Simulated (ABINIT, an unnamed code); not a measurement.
# InP (F-43m): elastic constants by linear response, part 2 of 3

How stiff is InP (F-43m), and how do its ions respond?

ABINIT 10.8.3; DFT LDA, scalar-relativistic, plane waves, HGH norm-conserving pseudopotentials.

So far. Step 2 (Relaxation): The volume changes by -4.9 % from the cell with which this run began. Step 5 (Zone-centre response): The acoustic modes at Γ come out as far as 0.7 cm⁻¹ from zero, where they should vanish, a small numerical error; the Born charges miss their sum rule by 4.0e-4 e, which is good. The relaxed cell has a = 5.727 Å (conventional setting).

The database entry behind the starting cell differs from later determinations by our own check (0.1 to 0.3 % short, probably kX units), so it need not match the best structure at ambient conditions.

## Step 6: Modes with the sum rule

anaddb reads the merged derivatives, imposes the acoustic sum rule and charge neutrality, and adds the LO-TO term along chosen directions. Relaxed-ion constants follow from the clamped ones, the internal strain and the force constants.

Contents of anaddb.abi:

```
ddb_filepath "gamma_DDB"
output_file "anaddb.abo"
outdata_prefix "anaddb"
asr 1
chneut 1
enunit 2
eivec 1
nph1l 1
qph1l 0.0 0.0 0.0 1.0
dieflag 3
nph2l 3
qph2l 
    1.0 0.0 0.0 0.0
    0.0 0.0 1.0 0.0
    1.0 1.0 1.0 0.0
elaflag 3
instrflag 1
piezoflag 3
```

Contents of mrgddb.in:

```
gamma_DDB
merged
2
dfpt_gammao_DS2_DDB
gso_DDB
```

The run is started by

```bash
> mrgddb < mrgddb.in > mrgddb.log
> OMP_NUM_THREADS=1 anaddb anaddb.abi > anaddb.log
```

anaddb.abo, the main output file:

```text
[banners, grids, parts of the stress and lines that vanish by symmetry left out]
-outvars_anaddb: echo values of input variables ----------------------

 Flags :
[...]
Dielectric Tensor and Effective Charges
[...]
Effective charge tensors after
[...]
Phonon wavevector (reduced coordinates) :  0.00000  0.00000  0.00000
 Phonon energies in Hartree :
[...]
Phonon energies in meV     :
-  0.000000E+00  0.000000E+00  0.000000E+00  3.861713E+01  3.861713E+01
-  3.861713E+01
 Phonon frequencies in cm-1    :
-  0.000000E+00  0.000000E+00  0.000000E+00  3.114682E+02  3.114682E+02
-  3.114682E+02
 Phonon frequencies in Thz     :
-  0.000000E+00  0.000000E+00  0.000000E+00  9.337581E+00  9.337581E+00
-  9.337581E+00
 Phonon energies in Kelvin  :
-  0.000000E+00  0.000000E+00  0.000000E+00  4.481332E+02  4.481332E+02
-  4.481332E+02
[...]
-  1  0.00000000E+00  0.00000000E+00 -1.93977107E-03
-     0.00000000E+00  0.00000000E+00  0.00000000E+00
-  2  0.00000000E+00  0.00000000E+00 -1.93977105E-03
-     0.00000000E+00  0.00000000E+00  0.00000000E+00
[...]
-  1  0.00000000E+00 -1.93977107E-03  0.00000000E+00
-     0.00000000E+00  0.00000000E+00  0.00000000E+00
-  2  0.00000000E+00 -1.93977105E-03  0.00000000E+00
-     0.00000000E+00  0.00000000E+00  0.00000000E+00
[...]
-  1  1.93977108E-03  0.00000000E+00  0.00000000E+00
-     0.00000000E+00  0.00000000E+00  0.00000000E+00
-  2  1.93977105E-03  0.00000000E+00  0.00000000E+00
-     0.00000000E+00  0.00000000E+00  0.00000000E+00
[...]
-  1  0.00000000E+00  0.00000000E+00  1.00748521E-03
-     0.00000000E+00  0.00000000E+00  0.00000000E+00
-  2  0.00000000E+00  0.00000000E+00 -3.73475633E-03
-     0.00000000E+00  0.00000000E+00  0.00000000E+00
[...]
-  1  1.27785598E-07  1.00748520E-03  0.00000000E+00
-     0.00000000E+00  0.00000000E+00  0.00000000E+00
-  2 -4.73702308E-07 -3.73475630E-03  0.00000000E+00
-     0.00000000E+00  0.00000000E+00  0.00000000E+00
[...]
-  1  1.00748520E-03 -1.27785598E-07  0.00000000E+00
-     0.00000000E+00  0.00000000E+00  0.00000000E+00
-  2 -3.73475630E-03  4.73702308E-07  0.00000000E+00
-     0.00000000E+00  0.00000000E+00  0.00000000E+00
[...]
-     1          0.000000     0.000000    -0.000000     0.000000
-     2          0.000000    -0.000000    -0.000000     0.000000
-     3          0.000000     0.000000     0.000000     0.000000
-     4          0.000000     0.000000     2.885970     2.885970
-     5          0.000366     2.885970    -0.000000     2.885970
-     6          2.885970    -0.000366    -0.000000     2.885970
[...]
-   1     Real    0.0000E+00  0.0000E+00  0.0000E+00  0.0000E+00  0.0000E+00  0.0000E+00  0.0000E+00
[...]
-   2     Real    0.0000E+00  0.0000E+00  0.0000E+00  0.0000E+00  0.0000E+00  0.0000E+00  0.0000E+00
[...]
-   3     Real    0.0000E+00  0.0000E+00  0.0000E+00  0.0000E+00  0.0000E+00  0.0000E+00  0.0000E+00
[...]
-   4     Real    0.0000E+00  0.0000E+00  1.2463E-04  0.0000E+00  0.0000E+00  0.0000E+00  1.2463E-04
[...]
-   5     Real    2.0049E-12  1.2463E-04  0.0000E+00  1.5807E-08  0.0000E+00  0.0000E+00  1.2463E-04
[...]
-   6     Real    1.2463E-04  2.0049E-12  0.0000E+00 -1.5807E-08  0.0000E+00  0.0000E+00  1.2463E-04
[...]
Phonon at Gamma, with non-analyticity in the
[...]
Phonon energies in Hartree :
[...]
Phonon energies in meV     :
-  0.000000E+00  0.000000E+00  0.000000E+00  3.861713E+01  3.861713E+01
-  4.324957E+01
 Phonon frequencies in cm-1    :
-  0.000000E+00  0.000000E+00  0.000000E+00  3.114682E+02  3.114682E+02
-  3.488313E+02
 Phonon frequencies in Thz     :
-  0.000000E+00  0.000000E+00  0.000000E+00  9.337581E+00  9.337581E+00
-  1.045770E+01
 Phonon energies in Kelvin  :
-  0.000000E+00  0.000000E+00  0.000000E+00  4.481332E+02  4.481332E+02
-  5.018904E+02
[...]
-  1  0.00000000E+00  0.00000000E+00 -1.93977107E-03
-     0.00000000E+00  0.00000000E+00  0.00000000E+00
-  2  0.00000000E+00  0.00000000E+00 -1.93977105E-03
-     0.00000000E+00  0.00000000E+00  0.00000000E+00
[...]
Phonon at Gamma, with non-analyticity in the
[...]
Phonon energies in Hartree :
[...]
Phonon energies in meV     :
-  0.000000E+00  0.000000E+00  0.000000E+00  3.861713E+01  3.861713E+01
-  4.324957E+01
 Phonon frequencies in cm-1    :
-  0.000000E+00  0.000000E+00  0.000000E+00  3.114682E+02  3.114682E+02
-  3.488313E+02
 Phonon frequencies in Thz     :
-  0.000000E+00  0.000000E+00  0.000000E+00  9.337581E+00  9.337581E+00
-  1.045770E+01
 Phonon energies in Kelvin  :
-  0.000000E+00  0.000000E+00  0.000000E+00  4.481332E+02  4.481332E+02
-  5.018904E+02
[...]
Phonon at Gamma, with non-analyticity in the
[...]
Phonon energies in Hartree :
[...]
Phonon energies in meV     :
-  0.000000E+00  0.000000E+00  0.000000E+00  3.861713E+01  3.861713E+01
-  4.324957E+01
 Phonon frequencies in cm-1    :
-  0.000000E+00  0.000000E+00  0.000000E+00  3.114682E+02  3.114682E+02
-  3.488313E+02
 Phonon frequencies in Thz     :
-  0.000000E+00  0.000000E+00  0.000000E+00  9.337581E+00  9.337581E+00
-  1.045770E+01
 Phonon energies in Kelvin  :
-  0.000000E+00  0.000000E+00  0.000000E+00  4.481332E+02  4.481332E+02
-  5.018904E+02
[...]
-  1  0.00000000E+00 -1.93977106E-03 -2.33617308E-07
-     0.00000000E+00  0.00000000E+00  0.00000000E+00
-  2  0.00000000E+00 -1.93977104E-03 -2.33619024E-07
-     0.00000000E+00  0.00000000E+00  0.00000000E+00
[...]
-  1  1.93977107E-03  0.00000000E+00  0.00000000E+00
-     0.00000000E+00  0.00000000E+00  0.00000000E+00
-  2  1.93977105E-03  0.00000000E+00  0.00000000E+00
-     0.00000000E+00  0.00000000E+00  0.00000000E+00
[...]
-  1  1.41118332E-04  6.31279448E-04 -7.72397779E-04
-     0.00000000E+00  0.00000000E+00  0.00000000E+00
-  2 -5.23126866E-04 -2.34015833E-03  2.86328520E-03
-     0.00000000E+00  0.00000000E+00  0.00000000E+00
[...]
-  1  8.10413425E-04 -5.27418773E-04 -2.82994652E-04
-     0.00000000E+00  0.00000000E+00  0.00000000E+00
-  2 -3.00420952E-03  1.95514592E-03  1.04906360E-03
-     0.00000000E+00  0.00000000E+00  0.00000000E+00
[...]
Direction                     Dielectric constant
[...]
Elastic Tensor (clamped ion) (unit:10^2GP):
[...]
Elastic Tensor (relaxed ion) (unit:10^2GP):
[...]
Calculation of the tensor related to piezoelectric effetc
[...]
Proper piezoelectric constants (clamped ion) (unit:c/m^2)
[...]
Increase cutoff energy or k-points sampling.
[...]
Proper piezoelectric constants (relaxed ion) (unit:c/m^2)
[...]
-0.00000000      0.00048962     -0.00000000
     -0.00000000      0.00000000      0.00048968
-
```

This step gave:

| Item | Value |
| --- | --- |
| mean static dielectric constant | 12.10 |
| highest mode moved by the LO-TO term | 348.8 cm⁻¹ |

No LO-TO term; unit eigenvectors of the mass-weighted matrix, from anaddb's displacements. The modes at Γ (shares of kinetic energy by element, %):

```csv
mode,frequency (cm⁻¹),symmetry,In %,P %
1,0.0,acoustic,79,21
2,0.0,acoustic,79,21
3,0.0,acoustic,79,21
4,311.5,T2,21,79
5,311.5,T2,21,79
6,311.5,T2,21,79
```

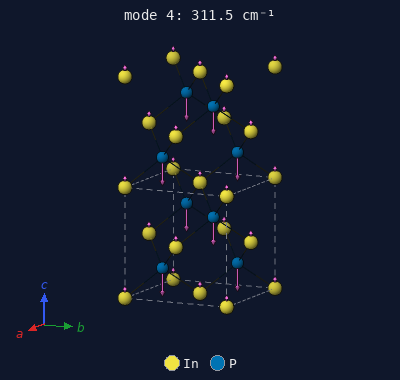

Displacement patterns of mode 4 at Γ; arrows are exaggerated. Bonds to atoms that aren't drawn are left out. 1×1×2 conventional cells are drawn. Some periodic images of atoms are drawn too.

Trace of the oscillator strength, degenerate modes summed. Infrared lines, with heights relative to the strongest:

```csv
position (cm⁻¹),lines merged,"IR intensity, relative"
312,3,100
```

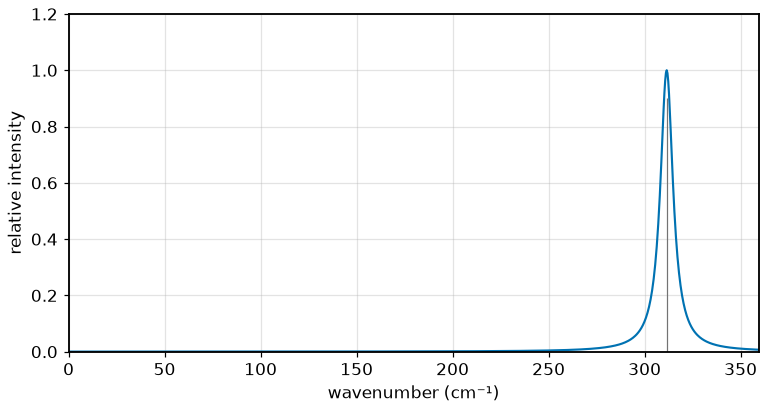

The infrared spectrum, broadened with Lorentzians of width 8 cm⁻¹; bars mark the lines.

Static dielectric tensor (ions relaxed, fixed cell):

```
12.10  0.00  0.00
 0.00 12.10  0.00
 0.00  0.00 12.10
```

The elastic and piezoelectric tensors in this log are not taken as results: a check by finite strains did not confirm the stiffness within 3 %.

The rule moves no optical mode by more than 0.1 cm⁻¹.

## Step 7: Sum rules set otherwise (asr 0)

Without the rule the raw error of the acoustic modes shows.

Edit anaddb.abi of step 6 so:

```diff
@@ -3,4 +3,4 @@
 outdata_prefix "anaddb"
-asr 1
-chneut 1
+asr 0
+chneut 0
 enunit 2
```

mrgddb.in is that of step 6.

anaddb.abo, the main output file:

```text
[banners, grids, parts of the stress and lines that vanish by symmetry left out]
-outvars_anaddb: echo values of input variables ----------------------

 Flags :
[...]
Dielectric Tensor and Effective Charges
[...]
Effective charge tensors after
[...]
Phonon wavevector (reduced coordinates) :  0.00000  0.00000  0.00000
 Phonon energies in Hartree :
[...]
Phonon energies in meV     :
-  8.002536E-02  8.002536E-02  8.002539E-02  3.861743E+01  3.861743E+01
-  3.861743E+01
 Phonon frequencies in cm-1    :
-  6.454480E-01  6.454481E-01  6.454483E-01  3.114706E+02  3.114706E+02
-  3.114706E+02
 Phonon frequencies in Thz     :
-  1.935005E-02  1.935005E-02  1.935005E-02  9.337654E+00  9.337654E+00
-  9.337654E+00
 Phonon energies in Kelvin  :
-  9.286557E-01  9.286558E-01  9.286561E-01  4.481367E+02  4.481367E+02
-  4.481367E+02
[...]
-  1  0.00000000E+00  0.00000000E+00  1.93977923E-03
-     0.00000000E+00  0.00000000E+00  0.00000000E+00
-  2  0.00000000E+00  0.00000000E+00  1.93974083E-03
-     0.00000000E+00  0.00000000E+00  0.00000000E+00
[...]
-  1  0.00000000E+00  1.93977923E-03  0.00000000E+00
-     0.00000000E+00  0.00000000E+00  0.00000000E+00
-  2  0.00000000E+00  1.93974083E-03  0.00000000E+00
-     0.00000000E+00  0.00000000E+00  0.00000000E+00
[...]
-  1  1.93977923E-03  0.00000000E+00  0.00000000E+00
-     0.00000000E+00  0.00000000E+00  0.00000000E+00
-  2  1.93974083E-03  0.00000000E+00  0.00000000E+00
-     0.00000000E+00  0.00000000E+00  0.00000000E+00
[...]
-  1  0.00000000E+00 -1.15720505E-07  1.00746951E-03
-     0.00000000E+00  0.00000000E+00  0.00000000E+00
-  2  0.00000000E+00  4.28985393E-07 -3.73477200E-03
-     0.00000000E+00  0.00000000E+00  0.00000000E+00
[...]
-  1  1.24427048E-07  1.00746950E-03  1.15717504E-07
-     0.00000000E+00  0.00000000E+00  0.00000000E+00
-  2 -4.61261259E-07 -3.73477197E-03 -4.28974267E-07
-     0.00000000E+00  0.00000000E+00  0.00000000E+00
[...]
-  1  1.00746951E-03 -1.24424256E-07  0.00000000E+00
-     0.00000000E+00  0.00000000E+00  0.00000000E+00
-  2 -3.73477200E-03  4.61250911E-07  0.00000000E+00
-     0.00000000E+00  0.00000000E+00  0.00000000E+00
[...]
-     1         -0.000000     0.000000    -0.000251     0.000251
-     2         -0.000000    -0.000251    -0.000000     0.000251
-     3         -0.000251     0.000000     0.000000     0.000251
-     4          0.000070    -0.000332     2.886103     2.886103
-     5          0.000356     2.886103     0.000331     2.886103
-     6          2.886103    -0.000356    -0.000070     2.886103
[...]
-   1     Real    0.0000E+00  0.0000E+00  4.7227E-13  0.0000E+00  0.0000E+00  0.0000E+00  4.7227E-13
[...]
-   2     Real    0.0000E+00  4.7227E-13  0.0000E+00  0.0000E+00  0.0000E+00  0.0000E+00  4.7227E-13
[...]
-   3     Real    4.7227E-13  0.0000E+00  0.0000E+00  0.0000E+00  0.0000E+00  0.0000E+00  4.7227E-13
[...]
-   4     Real    7.2485E-14  1.6444E-12  1.2464E-04 -3.4525E-13  3.0057E-09 -1.4316E-08  1.2464E-04
[...]
-   5     Real    1.9012E-12  1.2464E-04  1.6443E-12  1.5394E-08  1.7681E-12  1.4316E-08  1.2464E-04
[...]
-   6     Real    1.2464E-04  1.9011E-12  7.2570E-14 -1.5393E-08 -3.0075E-09  3.7143E-13  1.2464E-04
[...]
Phonon at Gamma, with non-analyticity in the
[...]
Phonon energies in Hartree :
[...]
Phonon energies in meV     :
-  8.002536E-02  8.002536E-02  8.003255E-02  3.861743E+01  3.861743E+01
-  4.325027E+01
 Phonon frequencies in cm-1    :
-  6.454480E-01  6.454481E-01  6.455060E-01  3.114706E+02  3.114706E+02
-  3.488370E+02
 Phonon frequencies in Thz     :
-  1.935005E-02  1.935005E-02  1.935178E-02  9.337654E+00  9.337654E+00
-  1.045787E+01
 Phonon energies in Kelvin  :
-  9.286557E-01  9.286558E-01  9.287392E-01  4.481367E+02  4.481367E+02
-  5.018985E+02
[...]
-  1  0.00000000E+00  0.00000000E+00  1.93977923E-03
-     0.00000000E+00  0.00000000E+00  0.00000000E+00
-  2  0.00000000E+00  0.00000000E+00  1.93974083E-03
-     0.00000000E+00  0.00000000E+00  0.00000000E+00
[...]
Phonon at Gamma, with non-analyticity in the
[...]
Phonon energies in Hartree :
[...]
Phonon energies in meV     :
-  8.002536E-02  8.002539E-02  8.003251E-02  3.861743E+01  3.861743E+01
-  4.325027E+01
 Phonon frequencies in cm-1    :
-  6.454481E-01  6.454483E-01  6.455058E-01  3.114706E+02  3.114706E+02
-  3.488370E+02
 Phonon frequencies in Thz     :
-  1.935005E-02  1.935005E-02  1.935178E-02  9.337654E+00  9.337654E+00
-  1.045787E+01
 Phonon energies in Kelvin  :
-  9.286558E-01  9.286561E-01  9.287388E-01  4.481367E+02  4.481367E+02
-  5.018985E+02
[...]
Phonon at Gamma, with non-analyticity in the
[...]
Phonon energies in Hartree :
[...]
Phonon energies in meV     :
-  8.002536E-02  8.002538E-02  8.003253E-02  3.861743E+01  3.861743E+01
-  4.325027E+01
 Phonon frequencies in cm-1    :
-  6.454481E-01  6.454482E-01  6.455059E-01  3.114706E+02  3.114706E+02
-  3.488370E+02
 Phonon frequencies in Thz     :
-  1.935005E-02  1.935005E-02  1.935178E-02  9.337654E+00  9.337654E+00
-  1.045787E+01
 Phonon energies in Kelvin  :
-  9.286557E-01  9.286560E-01  9.287389E-01  4.481367E+02  4.481367E+02
-  5.018985E+02
[...]
-  1  1.56997355E-03 -9.54854227E-04 -6.21433750E-04
-     0.00000000E+00  0.00000000E+00  0.00000000E+00
-  2  1.56994253E-03 -9.54835259E-04 -6.21421383E-04
-     0.00000000E+00  0.00000000E+00  0.00000000E+00
[...]
-  1  1.12302928E-03  1.11905124E-03  1.11773064E-03
-     0.00000000E+00  0.00000000E+00  0.00000000E+00
-  2  1.12297287E-03  1.11899492E-03  1.11767434E-03
-     0.00000000E+00  0.00000000E+00  0.00000000E+00
[...]
-  1  1.41117445E-04  6.31268758E-04 -7.72386202E-04
-     0.00000000E+00  0.00000000E+00  0.00000000E+00
-  2 -5.23133928E-04 -2.34016500E-03  2.86329893E-03
-     0.00000000E+00  0.00000000E+00  0.00000000E+00
[...]
-  1  8.10400569E-04 -5.27411576E-04 -2.82988993E-04
-     0.00000000E+00  0.00000000E+00  0.00000000E+00
-  2 -3.00422130E-03  1.95515792E-03  1.04906338E-03
-     0.00000000E+00  0.00000000E+00  0.00000000E+00
[...]
Direction                     Dielectric constant
[...]
Increase cutoff energy or k-points sampling.
[...]
increase cutoff energy or k-points sampling.
[...]
Elastic Tensor (clamped ion) (unit:10^2GP):
[...]
Elastic Tensor (relaxed ion) (unit:10^2GP):
[...]
Calculation of the tensor related to piezoelectric effetc
[...]
Proper piezoelectric constants (clamped ion) (unit:c/m^2)
[...]
Increase cutoff energy or k-points sampling.
[...]
Proper piezoelectric constants (relaxed ion) (unit:c/m^2)
[...]
-0.00000000      0.00048962     -0.00000000
     -0.00000000      0.00000000      0.00048968
-
```

Zone-centre frequencies as printed; negative means imaginary. Modes:

```
mode  frequency (cm⁻¹)
   1              0.65
   2              0.65
   3              0.65
   4             311.5
   5             311.5
   6             311.5
```

The elastic and piezoelectric tensors in this log are not taken as results: a check by finite strains did not confirm the stiffness within 3 %.

(Part 2 of 3 ends here.)

[Host names and launcher messages were left out of these logs when they were recorded.]

[Logs are printed without paths, hosts, clocks, repeated set-up lines and the standing remarks that a program may print on its own settings, such as how far it seeks lower states.]

[Hosts, paths, dates, database ids (printed as entryN), source tags and the programs' standing remarks are cut or masked in the printed files.]
